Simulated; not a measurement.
## Run report: Zr₉CrO₂₀ (charge −1), single-point calculation

Zr₉CrO₂₀ (defect cell, 30 atoms in the cell, total charge −1), computed with DFT, PBE, plane waves, PAW, spin-polarised.

The structure derives from a Materials Project entry. Figures and captions count atoms from 1; the log counts them from 0 in places.

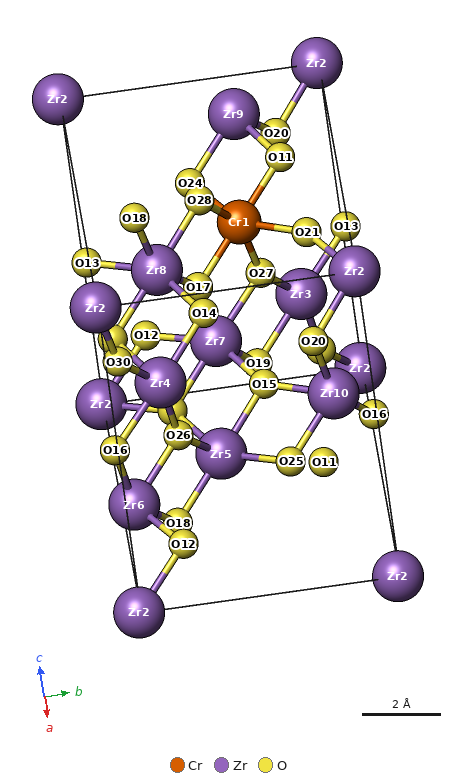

Fig. 1: The input geometry (ball-and-stick view of the cell of the calculation, seen at an oblique angle; atoms are numbered from 1 in the order of the input). An atom can appear more than once, as a periodic image. Near neighbours in the periodic cell (some may lie outside the picture): Cr has 6 O at 2.05 Å; Zr has 6 O at 2.05 to 2.19 Å; O has 1 Cr at 2.05 Å and 2 Zr at 2.05 to 2.17 Å; O has 3 Zr at 2.08 to 2.19 Å.

**The input**
```yaml
crystal:
  lattice:
    - [-6.0467978929, -2.0155992976, 5.3802048105]
    - [-2.0155992976, 6.0467978929, -5.3802048105]
    - [2.0155992976, -6.0467978929, -5.3802048105]
  atoms:
    - { symbol: Cr, position: [0.4, 0.6, 0.8], spin: 3.0 }
    - { symbol: Zr, position: [-0.0049566627, -0.0075404809, -0.0016156504] }
    - { symbol: Zr, position: [0.2059248305, 0.8025838182, 0.4075404809] }
    - { symbol: Zr, position: [0.8049566627, 0.2033410123, 0.5974161818] }
    - { symbol: Zr, position: [0.5940751695, 0.4016156504, 0.1966589877] }
    - { symbol: Zr, position: [0.6930627646, 0.0415678201, 0.1402767742] }
    - { symbol: Zr, position: [0.2987089541, 0.4514949445, 0.3584321799] }
    - { symbol: Zr, position: [0.5012910459, 0.2597232258, 0.7527859904] }
    - { symbol: Zr, position: [0.1069372354, 0.6472140096, 0.9485050555] }
    - { symbol: Zr, position: [0.9, 0.85, 0.55] }
    - { symbol: O, position: [0.4, 0.7903512127, -0.0096487873] }
    - { symbol: O, position: [-0.003310016, 0.1973226903, 0.2004936107] }
    - { symbol: O, position: [0.2007847905, 0.0065530659, 0.6016414608] }
    - { symbol: O, position: [0.803310016, 0.4038036267, 0.8006327063] }
    - { symbol: O, position: [0.5992152095, 0.6008566704, 0.4057682754] }
    - { symbol: O, position: [0.7950883949, 0.9942317246, 0.3934469341] }
    - { symbol: O, position: [0.4, 0.4096487873, 0.6096487873] }
    - { symbol: O, position: [0.5968290796, 0.1995063893, 0.9961963733] }
    - { symbol: O, position: [0.2031709204, 0.5993672937, 0.2026773097] }
    - { symbol: O, position: [1.0049116051, 0.7983585392, 0.7991433296] }
    - { symbol: O, position: [0.6977337047, 0.8407663073, 0.9417717744] }
    - { symbol: O, position: [0.2987299806, 0.2490693461, 0.153938645] }
    - { symbol: O, position: [0.5012700194, 0.0552086644, 0.5503393655] }
    - { symbol: O, position: [0.1022662953, 0.4440380698, 0.7430326026] }
    - { symbol: O, position: [0.9, 0.6504986755, 0.3504986755] }
    - { symbol: O, position: [0.6951307011, 0.246061355, 0.3447913356] }
    - { symbol: O, position: [0.3010054672, 0.6569673974, 0.5592336927] }
    - { symbol: O, position: [0.4989945328, 0.4582282256, 0.9559619302] }
    - { symbol: O, position: [0.1048692989, 0.8496606345, 0.1509306539] }
    - { symbol: O, position: [0.9, 0.0495013245, 0.7495013245] }
  host:
    lattice:
      - [-2.0155992976, 2.0155992976, 5.3802048105]
      - [2.0155992976, -2.0155992976, 5.3802048105]
      - [2.0155992976, 2.0155992976, -5.3802048105]
    atoms:
      - { symbol: Zr, position: [0.0, 0.0, 0.0] }
      - { symbol: Zr, position: [0.75, 0.25, 0.5] }
      - { symbol: O, position: [0.7988187035, 0.7988187035, 0.0] }
      - { symbol: O, position: [0.2011812965, 0.2011812965, 0.0] }
      - { symbol: O, position: [0.9511812965, 0.4511812965, 0.5] }
      - { symbol: O, position: [0.5488187035, 0.0488187035, 0.5] }
total_charge: -1
basis:
  ecutwfc: 420
  xc_grid: 2
kpoints:
  mp_grid: { grid: [1, 1, 1], shift: [0.5, 0.5, 0.5] }
hamiltonian:
  xc: pbe
scf:
  occupations: { method: gaussian, width: 0.01 }
output:
  forces: true
  eigenvalues: true
magnetization:
  spin_polarized: true
```

Hardware: 4 threads of Arm Neoverse V1, 24 GiB of memory available, shared host.

Run as:
```bash
dft run input.yaml --threads 4 --pin off --max-ram 10240MiB --backend cpu --events-out ev --progress --plain --runs-dir out
```

**Output**
```
Engine: dft, aarch64-unknown-linux-gnu
Pseudopotentials: kind: paw
Pseudopotential: Cr, paw, valence charge 14, recommended cutoff 420 eV (normal), Cr.paw
Pseudopotential: Zr, paw, valence charge 12, recommended cutoff 420 eV (normal), Zr.paw
Pseudopotential: O, paw, valence charge 6, recommended cutoff 420 eV (normal), O.paw
Functional definition: PBE
  parameter kappa = 0.804
  parameter beta = 0.06672455060314922
  exchange = pbe_x(kappa = kappa, mu = beta*pi^2/3)
  correlation = pbe_c(beta = beta)
Crystal: 30 atoms, lattice volume = 437.157 Å³
Basis set: ecut = 420 eV, 8469 PW (Γ), exchange–correlation on 120×120×120 points (8 copies of the dense FFT grid, shifted against one another)
Bands: 153, of which v1, the nominal top of the filled ones, is band 122 counted from 1 (121 counted from 0)
Symmetry: 4 space group operations
Space group: I-4 (ITA 82), of the structure as read, at distance tolerance 7.6e-5 Å
Magnetic group: BNS 82.39 (UNI 699), of the structure as read, at distance tolerance 7.6e-5 Å
k-points: 1
Non-local potential: Cr, projectors of the file, l = 0: 3, l = 1: 2, l = 2: 3, l = 3: 1
Non-local potential: Zr, projectors of the file, l = 0: 3, l = 1: 2, l = 2: 2, l = 3: 2
Non-local potential: O, projectors of the file, l = 0: 2, l = 1: 2, l = 2: 1
PAW form: soft (Blöchl's): semilocal exchange-correlation on the pseudo side does not see the compensation charge
PAW one-centre angular grid: Cr, 590 points (default); XC on 64 Gauss nodes
PAW one-centre angular grid: Zr, 590 points (default); XC on 64 Gauss nodes
PAW one-centre angular grid: O, 110 points (default); XC on 64 Gauss nodes
Initial density: superposition of atomic densities (chi_scale 0.1, normalization cell, long waves kept (reshape's long-wave potential 0.04 eV rms))
Starting moments: Σ|m| = 3 μB on 1 of 30 sites
Initial wavefunctions: pseudopotential atomic-orbital guess
Functional: x = pbe(κ = 0.804, μ = 0.2195149727645171), c = pbe(β = 0.06672455060314922)
SCF iter   1: F=—  HF=-52421.479109 eV  |F-HF|=—  |Δ(HF+E_count)|=         —  Δρ=2.72e-2 (↑2.72e-2 ↓2.72e-2)  dr2=1.34e1  dr2_m=3.38e-1  M=3.000 μB ∫|m|=3.277 μB  β_m=0.30  ethr=3.10e-3  ⟨swp⟩=5.0  Hψ=965  notcnv=0  defer=11
Mixer restart at iter 1: flushing history
preconditioner: auto → Resta (q_TF=auto, 2.474 Å⁻¹)  ε∞=5.5  [insulator: Δε(μ)=1.391 eV  Ē_g=10.744 eV  σ=0.010 eV  W_gap=1.00  n_scr=104 (ndim 8)  ℏωp=22.7 eV  f_vac=0.002  D(μ)=0.00/eV (n_scr^D=0)  ε∞_Penn≈5.5]
spin=Collinear: Resta preconditioning applied to the charge; magnetization (m = ρ↑ − ρ↓) channel mixes plain (no charge-response kernel on spin).
SCF iter   2: F=—  HF=-52420.616519 eV  |F-HF|=—  |Δ(HF+E_count)|=   8.63e-1  Δρ=2.02e-2 (↑2.02e-2 ↓1.91e-2)  dr2=6.31e0  dr2_m=2.18e-1  M=3.000 μB ∫|m|=3.261 μB  β_m=0.57  ethr=3.10e-3  ⟨swp⟩=2.0  Hψ=364  notcnv=0  defer=53
SCF iter   3: F=—  HF=-52419.982796 eV  |F-HF|=—  |Δ(HF+E_count)|=   6.34e-1  Δρ=6.59e-3 (↑6.59e-3 ↓6.51e-3)  dr2=1.14e0  dr2_m=5.12e-3  M=3.000 μB ∫|m|=3.253 μB  β_m=0.59  ethr=2.60e-3  ⟨swp⟩=3.0  Hψ=515  notcnv=0  defer=53
SCF iter   4: F=—  HF=-52419.890436 eV  |F-HF|=—  |Δ(HF+E_count)|=   9.24e-2  Δρ=2.29e-3 (↑2.19e-3 ↓2.29e-3)  dr2=1.02e-1  dr2_m=1.34e-3  M=3.000 μB ∫|m|=3.257 μB  β_m=0.79  ethr=4.70e-4  ⟨swp⟩=2.5  Hψ=499  notcnv=0  defer=52
SCF iter   5: F=—  HF=-52419.965844 eV  |F-HF|=—  |Δ(HF+E_count)|=   7.54e-2  Δρ=1.71e-3 (↑1.71e-3 ↓1.66e-3)  dr2=4.79e-2  dr2_m=1.64e-5  M=3.000 μB ∫|m|=3.254 μB  β_m=0.68  ethr=4.20e-5  ⟨swp⟩=2.0  Hψ=476  notcnv=0  defer=52
SCF iter   6: F=—  HF=-52419.966407 eV  |F-HF|=—  |Δ(HF+E_count)|=   5.62e-4  Δρ=4.09e-4 (↑4.09e-4 ↓4.04e-4)  dr2=3.08e-3  dr2_m=6.13e-6  M=3.000 μB ∫|m|=3.254 μB  β_m=0.83  ethr=1.97e-5  ⟨swp⟩=2.0  Hψ=470  notcnv=0  defer=52
SCF iter   7: F=—  HF=-52419.971376 eV  |F-HF|=—  |Δ(HF+E_count)|=   4.97e-3  Δρ=3.01e-4 (↑3.01e-4 ↓1.96e-4)  dr2=9.53e-4  dr2_m=2.14e-5  M=3.000 μB ∫|m|=3.251 μB  β_m=0.74  ethr=1.27e-6  ⟨swp⟩=2.0  Hψ=560  notcnv=0  defer=52
SCF iter   8: F=—  HF=-52419.971712 eV  |F-HF|=—  |Δ(HF+E_count)|=   3.36e-4  Δρ=7.28e-5 (↑7.07e-5 ↓7.28e-5)  dr2=6.72e-5  dr2_m=1.25e-6  M=3.000 μB ∫|m|=3.252 μB  β_m=0.81  ethr=3.92e-7  ⟨swp⟩=2.0  Hψ=581  notcnv=0  defer=52
SCF iter   9: F=—  HF=-52419.971816 eV  |F-HF|=—  |Δ(HF+E_count)|=   1.04e-4  Δρ=2.63e-5 (↑2.62e-5 ↓2.63e-5)  dr2=1.01e-5  dr2_m=1.06e-7  M=3.000 μB ∫|m|=3.252 μB  β_m=0.85  ethr=2.77e-8  ⟨swp⟩=2.0  Hψ=527  notcnv=0  defer=52
SCF iter  10: F=—  HF=-52419.971833 eV  |F-HF|=—  |Δ(HF+E_count)|=   1.68e-5  Δρ=2.23e-5 (↑2.23e-5 ↓2.20e-5)  dr2=7.16e-6  dr2_m=3.77e-9  M=3.000 μB ∫|m|=3.252 μB  β_m=0.72  ethr=4.17e-9  ⟨swp⟩=2.0  Hψ=469  notcnv=0  defer=52
SCF iter  11: F=—  HF=-52419.971833 eV  |F-HF|=—  |Δ(HF+E_count)|=   7.85e-8  Δρ=7.64e-6 (↑7.64e-6 ↓4.74e-6)  dr2=6.56e-7  dr2_m=1.46e-8  M=3.000 μB ∫|m|=3.252 μB  β_m=0.86  ethr=2.95e-9  ⟨swp⟩=2.0  Hψ=457  notcnv=0  defer=52
SCF iter  12: F=—  HF=-52419.971834 eV  |F-HF|=—  |Δ(HF+E_count)|=   6.58e-7  Δρ=2.34e-6 (↑2.34e-6 ↓1.66e-6)  dr2=7.00e-8  dr2_m=9.69e-10  M=3.000 μB ∫|m|=3.252 μB  β_m=0.93  ethr=2.70e-10  ⟨swp⟩=2.0  Hψ=547  notcnv=0  defer=52
SCF iter  13: F=-52419.971834 eV  HF=-52419.971834 eV  |F-HF|=1.25e-8  |Δ(HF+E_count)|=   4.96e-8  Δρ=1.35e-6 (↑1.35e-6 ↓1.34e-6)  dr2=2.80e-8  dr2_m=2.21e-11  M=3.000 μB ∫|m|=3.252 μB  ethr=2.88e-11  ⟨swp⟩=8.5  Hψ=1329  notcnv=0
SCF 1 converged in 13 iterations: F = -52419.971834 eV  dr2 = 2.80e-8
  greatest PAW one-centre occupation: 1.000 electrons in one spin orbital (limit 2), on the Cr atom at site 0 (counted from 0), in its partial waves of l = 0
```

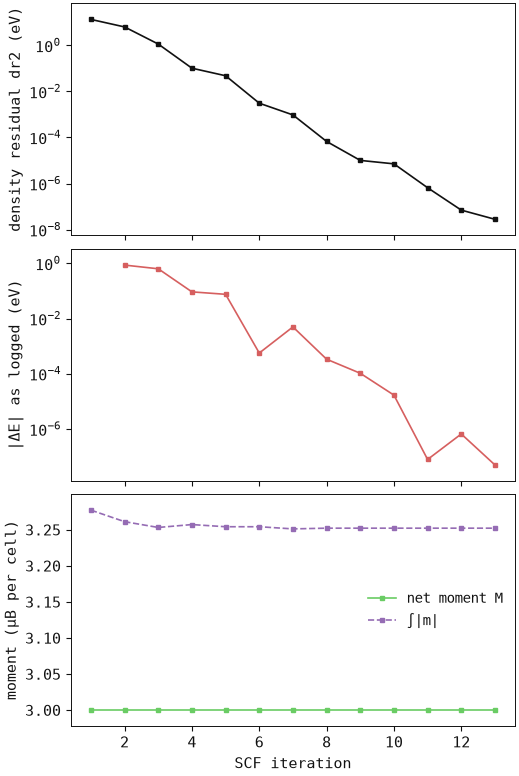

Fig. 2: Convergence of the self-consistent field: density residual dr2, size of the energy change and magnetic moment against the SCF iteration. The residual falls at every step. The net moment stays at 3.0 μB per cell.

```
SCF converged after 13 iterations
Magnetization: 3.0000 μB (123.0000 up, 120.0000 down)
Absolute magnetization: 3.2624 μB (∫|ρ↑−ρ↓|, with the PAW one-centre terms)
Spin contamination: 0.0224 ħ² per cell (⟨S²⟩ above its minimum at these occupations)
Per-site moments (μB) at R_I (Å): [(2.437090040851411, 0.8449060209587647), (0.006561048525270518, 0.8441318837205466), (0.006561048525270695, 0.8441318837205464), (0.006561048525270679, 0.8441318837205458), (0.006561048525270571, 0.8441318837205463), (0.003439802097244679, 0.8498083077387177), (0.003439802097244685, 0.8498083077387174), (0.003439802097244597, 0.8498083077387169), (0.0034398020972448307, 0.8498083077387172), (0.0008025242227345824, 0.8623955205865224), (-0.0011012014125754484, 0.8449060209587647), (-0.0007806414338013395, 0.8592045851159569), (-0.00027998725366353065, 0.8623955205865229), (-0.0007806414338011871, 0.8592045851159579), (-0.0002799872536634558, 0.8623955205865229), (-0.00027998725366374207, 0.8623955205865227), (-0.0011012014125757988, 0.8449060209587654), (-0.0007806414338014311, 0.8592045851159569), (-0.0007806414338016458, 0.8592045851159573), (-0.0002799872536639026, 0.8623955205865224), (0.00017756888781997587, 0.8441318837205466), (-0.0003851358494257443, 0.8577359917946076), (-0.0003851358494258968, 0.8577359917946076), (0.00017756888781991865, 0.8441318837205458), (-0.0005540673565755902, 0.8692343069814567), (-0.00038513584942576225, 0.8577359917946078), (0.00017756888781944542, 0.8441318837205464), (0.00017756888781989564, 0.8441318837205463), (-0.0003851358494256675, 0.8577359917946078), (-0.0005540673565758386, 0.8692343069814567)]
Free energy (F): -52419.971834 eV
Harris-Foulkes:  -52419.971834 eV  (|F-HF|=1.25e-8)
Internal energy: -52419.971834 eV  (E = F + TS)
E sigma→0 (E₀):  -52419.971834 eV
Fermi energy:    9.178920 eV
--- Per-component energies (eV) ---
  E_band       = -1866.121546
  E_kinetic    = 6859.917675
  E_local      = -17941.153789  (includes V_loc(G=0)·N_el)
  E_nonlocal   = 1720.592737
  E_hartree    = 6477.806780
  E_xc         = -3088.542376
  E_vxc        = -3801.649591  (∫ρ·V_xc dr)
  E_paw        = -30931.270830  (= ΣΔE_a)
  E_vpaw       = -1659.500041  (= ΣTr[D̂ρ^β])
  E_aug_tail   = 0.049750  (compensation charges beyond the density's cutoff)
  E_ewald      = -15517.371780
  E_smearing   = -0.000000  (= −TS)
  E_closure    = 0.000000  (closes the sum)
  E_deformation_potential = -15.901810  (in the stress; not in F)
  Σ components = -52419.971834   (vs F -52419.971834, Δ=0.00e0)
--- Forces (eV/Å), atoms counted from 1 ---
  atom   1  Cr    -0.00000000     0.00000000    -0.00000000
  atom   2  Zr     0.00454853     0.00088814    -0.00311234
  atom   3  Zr     0.00088814    -0.00454853     0.00311234
  atom   4  Zr    -0.00454853    -0.00088814    -0.00311234
  atom   5  Zr    -0.00088814     0.00454853     0.00311234
  atom   6  Zr    -0.03231509     0.01029217    -0.01420389
  atom   7  Zr     0.01029217     0.03231509     0.01420389
  atom   8  Zr    -0.01029217    -0.03231509     0.01420389
  atom   9  Zr     0.03231509    -0.01029217    -0.01420389
  atom  10  Zr    -0.00000000     0.00000000    -0.00000000
  atom  11  O      0.00000000     0.00000000     0.02665963
  atom  12  O      0.02686680    -0.02283477    -0.00006997
  atom  13  O      0.00831901     0.00447818     0.00905664
  atom  14  O     -0.02686680     0.02283477    -0.00006997
  atom  15  O     -0.00831901    -0.00447818     0.00905664
  atom  16  O      0.00447818    -0.00831901    -0.00905664
  atom  17  O     -0.00000000    -0.00000000    -0.02665963
  atom  18  O      0.02283477     0.02686680     0.00006997
  atom  19  O     -0.02283477    -0.02686680     0.00006997
  atom  20  O     -0.00447818     0.00831901    -0.00905664
  atom  21  O      0.03766156     0.00969956     0.01268838
  atom  22  O      0.00717427    -0.01693595    -0.00203442
  atom  23  O     -0.00717427     0.01693595    -0.00203442
  atom  24  O     -0.03766156    -0.00969956     0.01268838
  atom  25  O     -0.00000000    -0.00000000    -0.00472215
  atom  26  O      0.01693595     0.00717427     0.00203442
  atom  27  O      0.00969956    -0.03766156    -0.01268838
  atom  28  O     -0.00969956     0.03766156    -0.01268838
  atom  29  O     -0.01693595    -0.00717427     0.00203442
  atom  30  O      0.00000000     0.00000000     0.00472215
  max |Σ_I F_I| component: 1.02e-17 eV/Å
--- Band table (eV) ---
  k-point 0 ↑: bands = ["-64.3965", "-40.7232", "-40.7133", "-40.7117", "-40.7117", "-40.7084", "-40.6350", "-40.6266", "-40.6266", "-40.6265", "-35.7236", "-35.7236", "-35.7188", "-19.2659", "-19.2349", "-19.2349", "-19.1270", "-19.1022", "-19.0884", "-19.0290", "-19.0290", "-18.9388", "-18.9292", "-18.9292", "-18.9217", "-18.9167", "-18.8672", "-18.8579", "-18.8523", "-18.8523", "-18.7824", "-18.7587", "-18.7587", "-18.6957", "-18.6787", "-18.6787", "-18.6376", "-18.5732", "-18.5717", "-18.5717", "-9.7043", "-9.6600", "-9.5691", "-9.4975", "-9.4975", "-9.4722", "-9.4207", "-9.3615", "-9.1872", "-9.1872", "-9.1085", "-9.0222", "-8.8386", "-8.7920", "-8.7920", "-8.7186", "-8.6803", "-8.6530", "-8.6530", "-8.5024", "2.7192", "2.8430", "2.8430", "2.8683", "2.9765", "2.9960", "2.9960", "3.0441", "3.1796", "3.1796", "3.1847", "3.2345", "3.3905", "3.4915", "3.5062", "3.5062", "3.6926", "3.7649", "3.7649", "3.8055", "4.0268", "4.0355", "4.0355", "4.0872", "4.4105", "4.4402", "4.4534", "4.4534", "4.5666", "4.5666", "4.5985", "4.6031", "4.9463", "5.0044", "5.0044", "5.0796", "5.1811", "5.1811", "5.2954", "5.3001", "5.3846", "5.3846", "5.4392", "5.5452", "5.7667", "5.7668", "5.7668", "5.8378", "5.8574", "5.8574", "6.0311", "6.0665", "6.0665", "6.1641", "6.3018", "6.3088", "6.3088", "6.4311", "6.5167", "6.5167", "8.0759", "8.2170", "8.2170", "10.1408", "10.3370", "10.6896", "11.1232", "11.4588", "11.4588", "11.5444", "11.6634", "11.7343", "11.7343", "11.7352", "11.8984", "11.9085", "12.0126", "12.0126", "12.0159", "12.1045", "12.2129", "12.2950", "12.3326", "12.3326", "12.5802", "12.5802", "12.7412", "12.7669", "12.7669", "13.0922", "13.0922", "13.1298", "13.2886"]
  k-point 0 ↓: bands = ["-61.4273", "-40.7219", "-40.7088", "-40.7071", "-40.7071", "-40.7039", "-40.6263", "-40.6182", "-40.6181", "-40.6181", "-32.8208", "-32.8208", "-32.8070", "-19.2615", "-19.2306", "-19.2306", "-19.1196", "-19.0961", "-19.0821", "-19.0228", "-19.0228", "-18.9330", "-18.9236", "-18.9236", "-18.9143", "-18.9111", "-18.8551", "-18.8482", "-18.8443", "-18.8443", "-18.7755", "-18.7498", "-18.7498", "-18.6869", "-18.6694", "-18.6694", "-18.6289", "-18.5679", "-18.5665", "-18.5665", "-9.7026", "-9.6574", "-9.5685", "-9.4967", "-9.4967", "-9.4626", "-9.4207", "-9.3588", "-9.1847", "-9.1847", "-9.1066", "-9.0154", "-8.8352", "-8.7922", "-8.7922", "-8.7182", "-8.6798", "-8.6463", "-8.6463", "-8.4995", "2.7835", "2.8628", "2.8628", "2.8853", "2.9828", "3.0239", "3.0239", "3.0574", "3.1951", "3.2210", "3.2210", "3.2470", "3.4407", "3.5089", "3.5717", "3.5717", "3.7462", "3.7694", "3.7694", "3.8585", "4.0862", "4.0936", "4.0936", "4.1885", "4.4321", "4.4437", "4.4856", "4.4856", "4.5987", "4.5987", "4.6166", "4.8863", "4.9709", "5.0307", "5.0307", "5.1646", "5.1994", "5.1994", "5.3129", "5.3414", "5.3944", "5.3944", "5.4505", "5.5566", "5.7784", "5.7784", "5.7942", "5.8436", "5.9004", "5.9004", "6.0379", "6.0847", "6.0847", "6.1635", "6.3129", "6.3297", "6.3297", "6.4469", "6.5305", "6.5305", "10.6743", "10.6982", "11.0889", "11.0889", "11.1249", "11.1979", "11.2934", "11.4937", "11.4937", "11.6118", "11.7802", "11.7802", "11.8324", "11.8655", "11.9520", "11.9863", "12.0238", "12.0238", "12.1387", "12.2042", "12.3430", "12.3557", "12.3557", "12.4548", "12.6010", "12.6010", "12.7807", "12.7807", "12.8241", "13.1209", "13.1209", "13.1425", "13.3253"]
```

**Key numbers**

- outcome: converged
- electrons treated: 243
- free energy: −52419.9718 eV
- Fermi energy: 9.179 eV
- gap on the k-point mesh: 1.92 eV
- net moment of the cell: 3.00 μB
- integrated absolute moment: 3.26 μB
- largest force (length of the vector): 0.041 eV/Å
- wall time: 5.8 s (CPU time 21 s)
- peak memory: 0.99 GiB

**Notes**

Settings chosen away from the usual ones: kpoints.mp_grid.grid set to [1, 1, 1] (from [2, 2, 2]). These settings are looser than, or depart from, a standard set-up, so the numbers are not reference values for this system. The cell is charged and computed with a neutralising background, so its energy and pressure depend on the cell and aren't those of a real crystal. So coarse a mesh can miss the band edges, so the true gap of this method can be much smaller, or zero. Semilocal DFT without U tends to delocalise the d electrons of such compounds and to underestimate the gap.
